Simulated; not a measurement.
# GaN: optical spectrum from first principles

Aim: the dielectric function of GaN, and the optical constants that follow from it.

Program: an electronic-structure code. Level of theory: DFT, PBE, plane-wave PAW, default files, scalar-relativistic, independent-particle optical response without local fields. Results are calculated unless marked as measured.

## (1) The structure

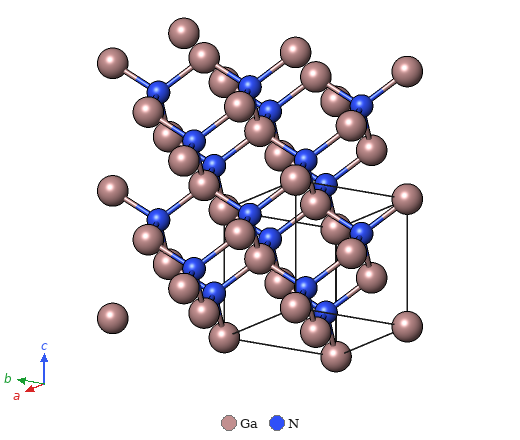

The cell as given, from a free direction (gallium pink, nitrogen blue). 1×2×2 cells are drawn. This picture shows the conventional cell, with its axes. Bonds to atoms that aren't drawn are left out. Some periodic images of atoms are drawn too.

Structure file:

```cif
data_structure
_symmetry_space_group_name_H-M 'P 1'
_symmetry_Int_Tables_number 1
_cell_length_a 3.1869
_cell_length_b 3.1869
_cell_length_c 3.1869
_cell_angle_alpha 60.000
_cell_angle_beta 60.000
_cell_angle_gamma 60.000
_cell_volume 22.89
loop_
_atom_site_label
_atom_site_type_symbol
_atom_site_fract_x
_atom_site_fract_y
_atom_site_fract_z
_atom_site_occupancy
Ga1 Ga 0.00000 0.00000 0.00000 1
N2 N 0.25000 0.25000 0.25000 1
```

## (2) Ground state and bands

The self-consistent density comes first; it also tells whether there is a gap, which decides the occupations and the need for a Drude term.

This step: DFT, PBE, plane-wave PAW, default files, scalar-relativistic, ground state.

Contents of input.yaml:

```yaml
crystal:
  lattice:
    - [0.0, 2.2535006075, 2.2535006075]
    - [2.2535006075, 0.0, 2.2535006075]
    - [2.2535006075, 2.2535006075, 0.0]
  atoms:
    - { symbol: Ga, position: [0.0, 0.0, 0.0] }
    - { symbol: "N", position: [0.25, 0.25, 0.25] }
kpoints:
  mp_grid: { grid: [9, 9, 9] }
  band_path:
    path:
      - [[0.0, 0.0, 0.0], [0.5, 0.0, 0.5], [0.5, 0.25, 0.75], [0.375, 0.375, 0.75], [0.0, 0.0, 0.0], [0.5, 0.5, 0.5], [0.625, 0.25, 0.625], [0.5, 0.25, 0.75], [0.5, 0.5, 0.5], [0.375, 0.375, 0.75]]
      - [[0.625, 0.25, 0.625], [0.5, 0.0, 0.5]]
    npoints: 6
scf:
  occupations: { method: fermi_dirac, width: 0.05 }
  n_extra_bands: 6
hamiltonian:
  xc: pbe
  pseudopotentials: { kind: paw }
output:
  forces: true
  stress: true
  populations: true
  write_bands: true
  write_density: true
  write_potential: true
  elf: true
  volumetric_format: npy
```

The run is started by

```sh
$ dft run input.yaml --threads 4 --pin off --max-ram 8192MiB --backend cpu --events-out ev --progress --plain --runs-dir out
```

Numbers of over 12 decimals in the logs are rounded to 6 here.

What it wrote:

```text
scf.n_extra_bands = 6 over 9 filled bands (N_el = 18.0): the run solves 15 bands
Engine: dft, x86_64-unknown-linux-gnu
Pseudopotentials: kind: paw
Pseudopotential: Ga, paw, valence charge 13, recommended cutoff 420 eV (normal), Ga.paw
Pseudopotential: N, paw, valence charge 5, recommended cutoff 420 eV (normal), N.paw
Functional definition: PBE
  parameter kappa = 0.804
  parameter beta = 0.066725
  exchange = pbe_x(kappa = kappa, mu = beta*pi^2/3)
  correlation = pbe_c(beta = beta)
Crystal: 2 atoms, lattice volume = 22.888 Å³
Basis set: ecut = 420 eV, 459 PW (Γ), exchange–correlation on 48×48×48 points (8 copies of the dense FFT grid, shifted against one another)
Bands: 15, of which v1, the nominal top of the filled ones, is band 9 counted from 1 (8 counted from 0)
Symmetry: 24 space group operations
Space group: F-43m (ITA 216), of the structure as read, at distance tolerance 2.8e-5 Å
k-points: 35 of 729 (time reversal used)
Non-local potential: Ga, projectors of the file, l = 0: 2, l = 1: 2, l = 2: 3, l = 3: 1
Non-local potential: N, projectors of the file, l = 0: 2, l = 1: 2, l = 2: 1
PAW form: soft (Blöchl's): semilocal exchange-correlation on the pseudo side does not see the compensation charge
PAW one-centre angular grid: Ga, 590 points (default); XC on 64 Gauss nodes
PAW one-centre angular grid: N, 110 points (default); XC on 64 Gauss nodes
Initial density: superposition of atomic densities (neutral atoms: chi_scale 0, normalization atom), corrected by the library's trained network
Initial wavefunctions: pseudopotential atomic-orbital guess
Functional: x = pbe(κ = 0.804, μ = 0.219515), c = pbe(β = 0.066725)
SCF iter   1: F=—  HF=-4167.897685 eV  |F-HF|=—  |Δ(HF+E_count)|=         —  Δρ=6.25e-4  dr2=2.97e-5  ethr=1.77e-3  ⟨swp⟩=5.1  Hψ=2626  notcnv=0  defer=11
preconditioner: auto → none  [insulator: Δε(μ)=1.714 eV  Ē_g=21.520 eV  σ=0.050 eV  W_gap=1.00  n_scr=8 (ndim 8)  ℏωp=32.9 eV  f_vac=0.001  D(μ)=0.00/eV (n_scr^D=0)  ε∞_Penn≈3.3]
SCF iter   2: F=—  HF=-4167.897931 eV  |F-HF|=—  |Δ(HF+E_count)|=   2.46e-4  Δρ=3.36e-4  dr2=8.76e-6  ethr=1.65e-7  ⟨swp⟩=2.8  Hψ=1162  notcnv=0  defer=18
SCF iter   3: F=—  HF=-4167.897974 eV  |F-HF|=—  |Δ(HF+E_count)|=   4.30e-5  Δρ=1.26e-4  dr2=1.21e-6  ethr=4.87e-8  ⟨swp⟩=2.0  Hψ=761  notcnv=0  defer=18
SCF iter   4: F=—  HF=-4167.897981 eV  |F-HF|=—  |Δ(HF+E_count)|=   6.99e-6  Δρ=2.41e-5  dr2=9.90e-8  ethr=6.75e-9  ⟨swp⟩=2.0  Hψ=790  notcnv=0  defer=18
iter 5 did not close the SCF: its close was put off for the readings that it lacked (scf_convergence_deferred on its scf_iter line)
SCF iter   5: F=-4167.897981 eV  HF=-4167.897981 eV  |F-HF|=4.91e-9  |Δ(HF+E_count)|=   8.02e-9  Δρ=9.83e-6  dr2=9.20e-9  ethr=5.50e-10  ⟨swp⟩=2.0  Hψ=790  notcnv=0  defer=18
SCF iter   6: F=-4167.897981 eV  HF=-4167.897981 eV  |F-HF|=2.82e-11  |Δ(HF+E_count)|=   8.42e-9  Δρ=1.85e-6  dr2=3.46e-10  ethr=5.11e-11  ⟨swp⟩=7.2  Hψ=2900  notcnv=0
SCF 1 converged in 6 iterations: F = -4167.897981 eV  dr2 = 3.46e-10
  greatest PAW one-centre occupation: 0.995 electrons in one spin orbital (limit 2), on the Ga atom at site 0 (counted from 0), in its partial waves of l = 2
NSCF: frozen V_eff on 62 k-points
SCF converged after 6 iterations
Free energy (F): -4167.897981 eV
Harris-Foulkes:  -4167.897981 eV  (|F-HF|=2.82e-11)
Internal energy: -4167.897981 eV  (E = F + TS)
E sigma→0 (E₀):  -4167.897981 eV
Fermi energy:    10.547184 eV
--- Per-component energies (eV) ---
  E_band       = -5.645702
  E_kinetic    = 247.132330
  E_local      = -1949.940295  (includes V_loc(G=0)·N_el)
  E_nonlocal   = 474.304889
  E_hartree    = 897.108722
  E_xc         = -128.819997
  E_vxc        = -134.163699  (∫ρ·V_xc dr)
  E_paw        = -2120.248813  (= ΣΔE_a)
  E_vpaw       = -437.195989  (= ΣTr[D̂ρ^β])
  E_aug_tail   = 0.000139  (compensation charges beyond the density's cutoff)
  E_ewald      = -1587.434954
  E_smearing   = -0.000000  (= −TS)
  E_closure    = -0.000000  (closes the sum)
  Σ components = -4167.897981   (vs F -4167.897981, Δ=0.00e0)
--- Forces (eV/Å), atoms counted from 1 ---
  atom   1  Ga     0.00000000    -0.00000000    -0.00000000
  atom   2  N     -0.00000000     0.00000000     0.00000000
  max |Σ_I F_I| component: 0.00e0 eV/Å
--- Stress (GPa, compression-positive) ---
        5.028225      -0.000000      -0.000000
       -0.000000       5.028225       0.000000
        0.000000       0.000000       5.028225
  P = ⅓ Tr σ = 5.0282 GPa (50.282 kbar)
--- Band table (eV; the first three rows and the last of 35) ---
  k-point 0: bands = [... 5 lower, -3.5203, 9.6500, 9.6500, 9.6500, 11.3669, 19.9614, 19.9614, 19.9614, ... 2 higher]
  k-point 1: bands = [... 5 lower, -3.5217, 8.3627, 9.5205, 9.5205, 12.3565, 19.3711, 20.1564, 20.1564, ... 2 higher]
  k-point 2: bands = [... 5 lower, -3.5187, 6.3192, 9.2143, 9.2143, 13.4992, 18.5562, 20.4101, 20.4101, ... 2 higher]
  k-point 34: bands = [... 5 lower, -1.6290, 3.9187, 5.7629, 6.5375, 15.8230, 17.8388, 19.6428, 21.2887, ... 2 higher]
--- Löwdin populations: 2 sites ---
  site symbol       q [e]
     0     Ga     12.2418
     1      N      5.7230
  spilling = 0.001957 (of n_electrons = 18.000000)
```

Elapsed: 0.57 s, on 4 threads of Intel Xeon Platinum 8488C (Sapphire Rapids), shared host; peak memory 0.45 GiB.

Reading the cycles: dr2 is the Hartree energy of the density residual (eV), the measure of convergence; HF is the Harris–Foulkes estimate of the energy, which meets the free energy F at convergence.

Read-outs, printed or worked out from the files:

| Property | Result |
| --- | --- |
| free energy | -4167.8980 eV |
| Fermi energy | 10.55 eV |
| gap by band count | 1.717 eV |
| electrons | 18 |
| symmetry operations | 24 |
| pressure | 5.028 GPa |
| volume | 22.89 Å³ |
| gap on the path | 1.717 eV |
| least direct gap on the path | 1.717 eV |

There is a gap, 1.72 eV on the path, so no carriers' term is needed. The cell is left with a pressure of 5.0 GPa, as it stands unrelaxed at this level.

The electronic bands at the labelled points (eV, zero at the Fermi level; v1 is the highest filled band, c1 the lowest empty one):

```
    point     v3     v2     v1    c1    c2     c3     c4
        Γ  -0.90  -0.90  -0.90  0.82  9.41   9.41   9.41
        X  -7.02  -3.60  -3.60  2.46  5.77  10.80  13.05
        W  -6.59  -4.59  -4.53  5.32  7.49   9.37  10.21
        K  -6.76  -5.15  -3.07  4.10  6.96  10.16  11.94
        Γ  -0.90  -0.90  -0.90  0.82  9.41   9.41   9.41
        L  -7.93  -1.86  -1.86  3.74  7.82   9.47   9.47
        U  -6.76  -5.15  -3.07  4.10  6.96  10.16  11.94
        W  -6.59  -4.59  -4.53  5.32  7.49   9.37  10.21
        L  -7.93  -1.86  -1.86  3.74  7.82   9.47   9.47
        K  -6.76  -5.15  -3.07  4.10  6.96  10.16  11.94
jump to U  -6.76  -5.15  -3.07  4.10  6.96  10.16  11.94
        X  -7.02  -3.60  -3.60  2.46  5.77  10.80  13.05
```

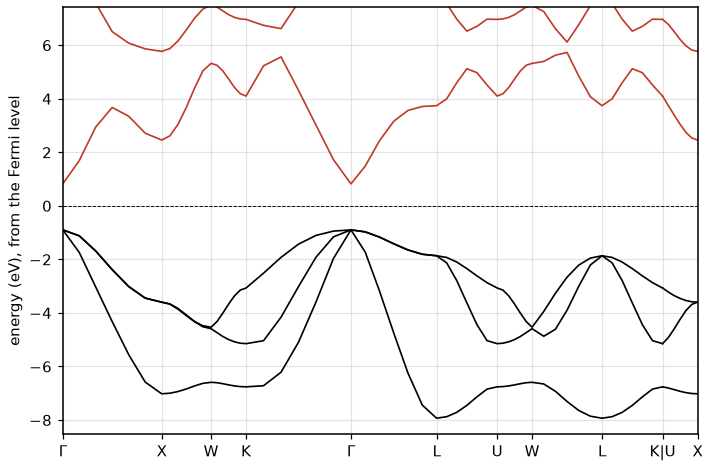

Electronic bands along the path; lines of filled and empty bands in two colours.

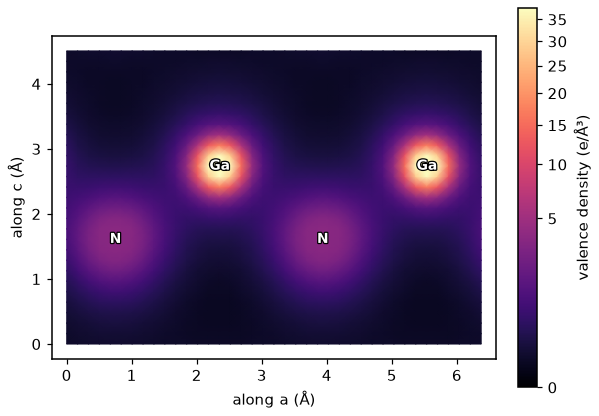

Valence density in the ac plane of a cell with a along [110], b along [-110] and c along [001] of the cube at fractional y = 0.000, with atoms of Ga and N within 0.2 Å of it. It is the smooth field of the valence electrons, not physical close to the nuclei. The map starts off the cell's origin, so that atoms lie inside it. The colour scale is stretched toward low values.

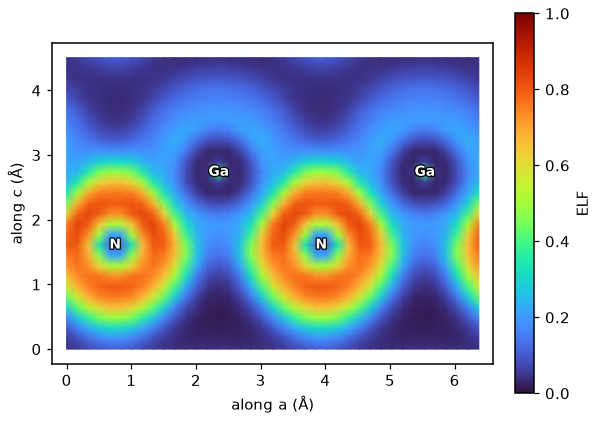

ELF in the ac plane of a cell with a along [110], b along [-110] and c along [001] of the cube at fractional y = 0.000, with atoms of Ga and N within 0.2 Å of it. It is the smooth field of the valence electrons, not physical close to the nuclei. The map starts off the cell's origin, so that atoms lie inside it.

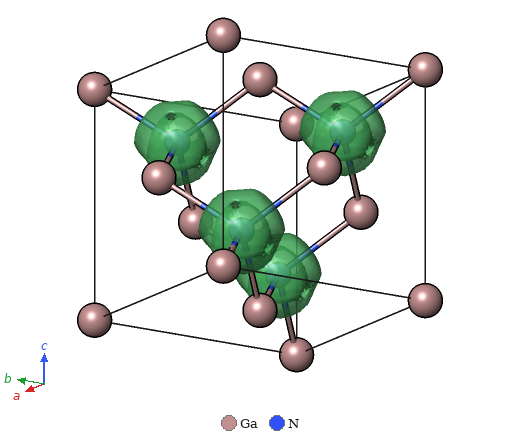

Surface of ELF = 0.77. Bonds to atoms that aren't drawn are left out.

## (3) Spectrum

The spectrum is a sum over vertical transitions between filled and empty bands at the fixed density, so many empty bands are needed.

This step: DFT, PBE, plane-wave PAW, default files, scalar-relativistic, independent-particle optical response without local fields.

input.yaml, the sections that differ from step 2:

```yaml
kpoints:
  mp_grid: { grid: [9, 9, 9] }
scf:
  occupations: { method: fixed }
output:
  optics:
    e_range: [0, 20]
    de: 0.05
    sigma: 0.1
    nscf_kmesh: { grid: [10, 10, 10] }
    bands: { spectra_wanted_up_to: 20 }
# crystal, hamiltonian: as in step 2
```

What it wrote:

```text
[...]
Crystal: 2 atoms, lattice volume = 22.888 Å³
Basis set: ecut = 420 eV, 459 PW (Γ)
Bands: 13, of which v1, the nominal top of the filled ones, is band 9 counted from 1 (8 counted from 0)
Symmetry: 24 space group operations
[...]
k-points: 35 of 729 (time reversal used)
[...]
SCF iter   1: F=—  HF=-4167.897660 eV  |F-HF|=—  |Δ(HF+E_count)|=         —  Δρ=6.25e-4  dr2=2.96e-5  ethr=1.77e-3  ⟨swp⟩=4.2  Hψ=2067  notcnv=0  defer=55
[...]
SCF iter   8: F=-4167.897981 eV  HF=-4167.897981 eV  |F-HF|=0.00e0  |Δ(HF+E_count)|=  1.82e-11  Δρ=1.31e-7  dr2=2.22e-12  ethr=1.00e-12  ⟨swp⟩=3.5  Hψ=1935  notcnv=0
SCF 1 converged in 8 iterations: F = -4167.897981 eV  dr2 = 2.22e-12
[...]
NSCF: frozen V_eff on 47 k-points
[...]
output.optics: what the bands over the 23 summed would add to eps1, eps2 and the energy-loss function is held between a lower and an upper bound (7 Lanczos steps). eps1, eps2 and their loss function (loss_summed_bands) are given on every row as the summed bands alone make them. Along an axis, on a row where the two bounds hold the loss function to about 1 % of the greater of itself and 0.5 % of |1/eps|, its cell (loss_completed) is given, with the completed eps1 and eps2 that it is formed of (a cell that is left empty reads nan in the table and null in the record). The two bounds hold it so along every axis on all 401 rows up to 20.000 eV. [rest of the remark cut]
SCF converged after 8 iterations
Free energy (F): -4167.897981 eV
[...]
Internal energy: -4167.897981 eV  (E = F + TS)
E sigma→0 (E₀):  -4167.897981 eV
Fermi energy:    9.650016 eV
[...]
--- Band table (eV; the first three rows and the last of 35) ---
  k-point 0: bands = [... 5 lower, -3.5203, 9.6500, 9.6500, 9.6500, 11.3668, 19.9614, 19.9614, 19.9614]
  k-point 1: bands = [... 5 lower, -3.5217, 8.3627, 9.5205, 9.5205, 12.3565, 19.3711, 20.1564, 20.1564]
  k-point 2: bands = [... 5 lower, -3.5187, 6.3192, 9.2143, 9.2143, 13.4992, 18.5562, 20.4101, 20.4101]
  k-point 34: bands = [... 5 lower, -1.6290, 3.9187, 5.7629, 6.5375, 15.8230, 17.8388, 19.6428, 21.2886]
```

Wall time 3.1 s (4 threads); peak memory 0.67 GiB.

Numbers from this step:

```
electronic dielectric constant ε∞, mean over x, y and z (by symmetry where fewer were run)                                                          : 6.093
absorption onset, first axis (α over 10⁴ cm⁻¹, or the direct gap if that lies higher)                                                               : 1.742 eV
main peak of Im epsilon, first axis                                                                                                                 : 9.017 eV
photocurrent from vertical transitions in a film 500 nm thick on a perfect mirror (two passes), AM1.5G, no front reflection, all carriers collected : 20.79 mA/cm²
least direct gap on the mesh                                                                                                                        : 1.717 eV
bands summed                                                                                                                                        : 23
spectra valid up to                                                                                                                                 : 31.15 eV
program's estimate of the k-sum error in Im epsilon                                                                                                 : 0.12 %
electrons in the f-sum                                                                                                                              : 8.134
```

The Im ε, any direction has structure finer than the step of the table below, so its rows give means over 1 eV, whole bins alone (the curve runs from 0 to 20 eV). Peaks (eV: height): 7.2: 8.42, 9.0: 9.93, 11.4: 8.12.

Table of Im ε, any direction by photon energy; means over each step:

| photon energy (eV) | Im ε, any direction |
| --- | --- |
| 1 | 0 |
| 2 | 0.779 |
| 3 | 1.53 |
| 4 | 1.90 |
| 5 | 2.76 |
| 6 | 5.88 |
| 7 | 8.29 |
| 8 | 5.30 |
| 9 | 6.89 |
| 10 | 6.06 |
| 11 | 5.61 |
| 12 | 5.19 |
| 13 | 2.55 |
| 14 | 1.56 |
| 15 | 0.946 |
| 16 | 0.806 |
| 17 | 0.751 |
| 18 | 0.751 |
| 19 | 0.550 |

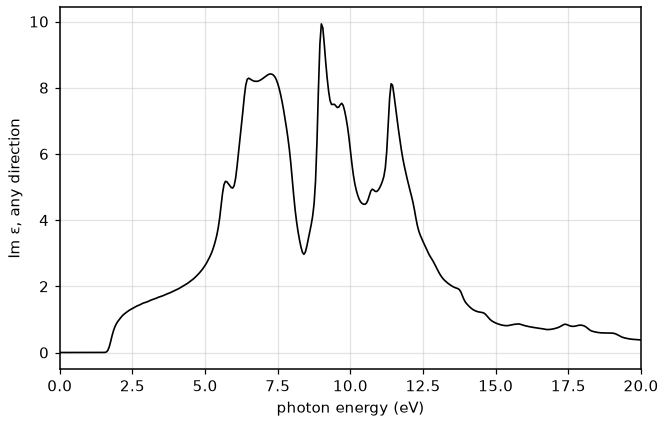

Im ε, any direction, plotted against photon energy.

The Re ε, any direction by photon energy:

```
photon energy (eV)  Re ε, any direction
                 0                 6.09
                 2                 7.11
                 4                 6.87
                 6                 8.07
                 8                0.166
                10                -1.21
                12                -2.93
                14                -1.84
                16               -0.586
                18               -0.207
                20                0.188
```

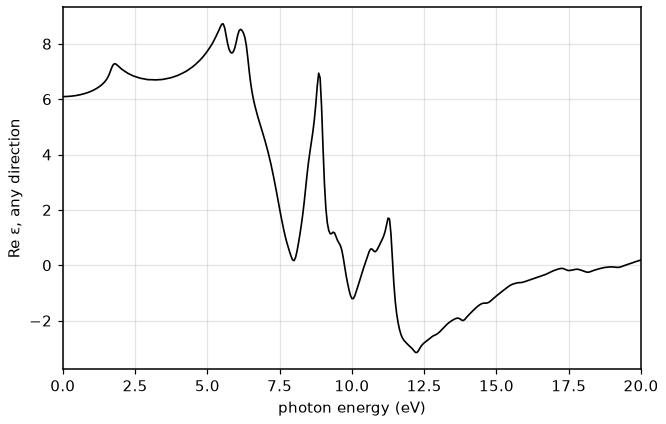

Re ε, any direction against photon energy.

The refractive index n and extinction k by photon energy:

```csv
photon energy (eV),n,k
0,2.47,0
1,2.51,0
2,2.67,0.177
3,2.61,0.293
4,2.64,0.357
5,2.82,0.467
6,2.97,0.850
7,2.64,1.57
8,1.64,1.59
9,2.75,1.81
10,1.58,1.93
11,1.71,1.45
12,1.21,2.10
13,0.724,1.72
14,0.508,1.45
15,0.396,1.12
16,0.455,0.891
17,0.526,0.681
18,0.563,0.724
19,0.514,0.570
20,0.553,0.343
```

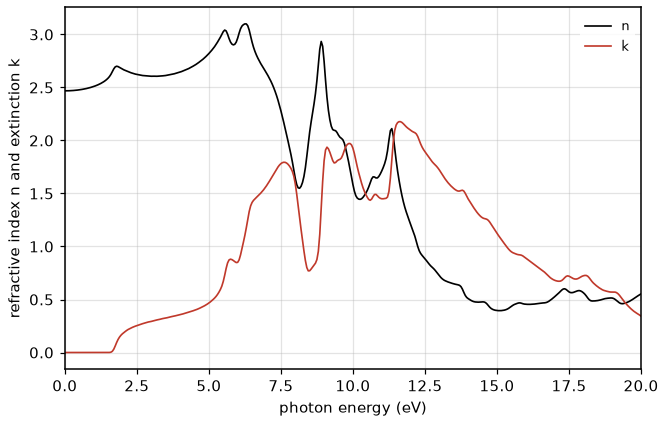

Refractive index n and extinction k, plotted against photon energy.

Values under 1 per cm are given as 1. Absorption coefficient, any direction against photon energy:

```
photon energy (eV)  absorption coefficient, any direction (1/cm)
              0.00                                             1
              1.00                                             1
              2.00                                         35782
              3.00                                         89151
              4.00                                         1.4e5
              5.00                                         2.4e5
              6.00                                         5.2e5
              7.00                                         1.1e6
              8.00                                         1.3e6
              9.00                                         1.6e6
             10.00                                         2.0e6
             11.00                                         1.6e6
             12.00                                         2.6e6
             13.00                                         2.3e6
             14.00                                         2.1e6
             15.00                                         1.7e6
             16.00                                         1.4e6
             17.00                                         1.2e6
             18.00                                         1.3e6
             19.00                                         1.1e6
             20.00                                         7.0e5
```

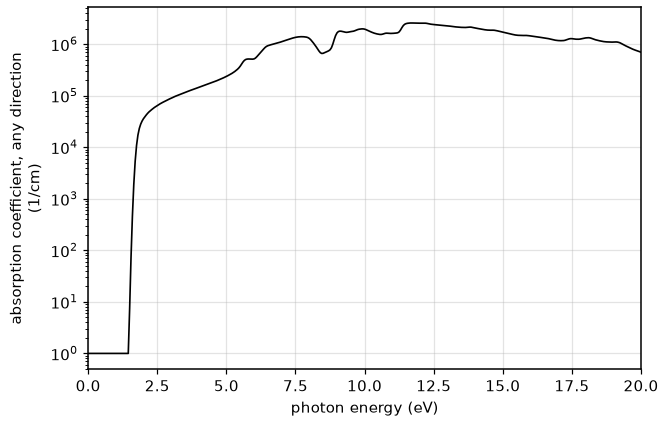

Absorption coefficient, any direction, plotted against photon energy.

The reflectivity at normal incidence, any direction has structure finer than the step of the table below, so its rows give means over 1 eV, whole bins alone (the curve runs from 0 to 20 eV). Peaks (eV: height): 7.5: 34.6, 9.9: 39.2, 13.9: 53.6, 18.2: 27.3.

Table of reflectivity at normal incidence, any direction by photon energy; means over each step:

```csv
photon energy (eV),"reflectivity at normal incidence, any direction (%)"
1,18.6
2,20.7
3,20.4
4,21.2
5,24.1
6,29.4
7,33.1
8,27.3
9,30.6
10,35.4
11,30.0
12,47.8
13,50.5
14,51.4
15,48.8
16,36.9
17,25.9
18,24.5
19,22.5
```

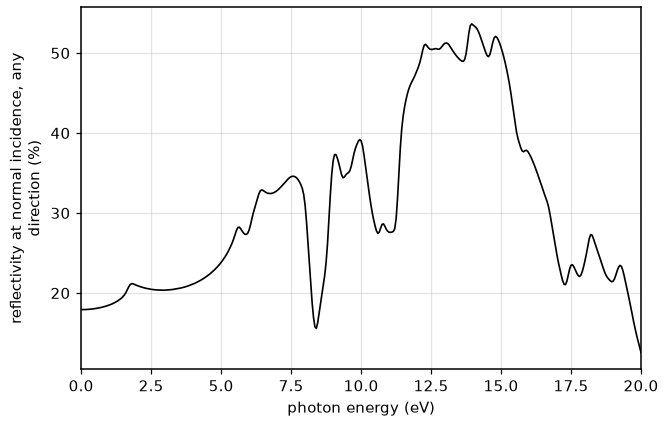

Reflectivity at normal incidence, any direction against photon energy.

[end of part 1 of 2]

[Logs are printed without paths, hosts, clocks, repeated set-up lines and the standing remarks that a program may print on its own settings, such as how far it seeks lower states.]

[Hosts, paths, dates, database ids (printed as entryN), source tags and the programs' standing remarks are cut or masked in the printed files.]
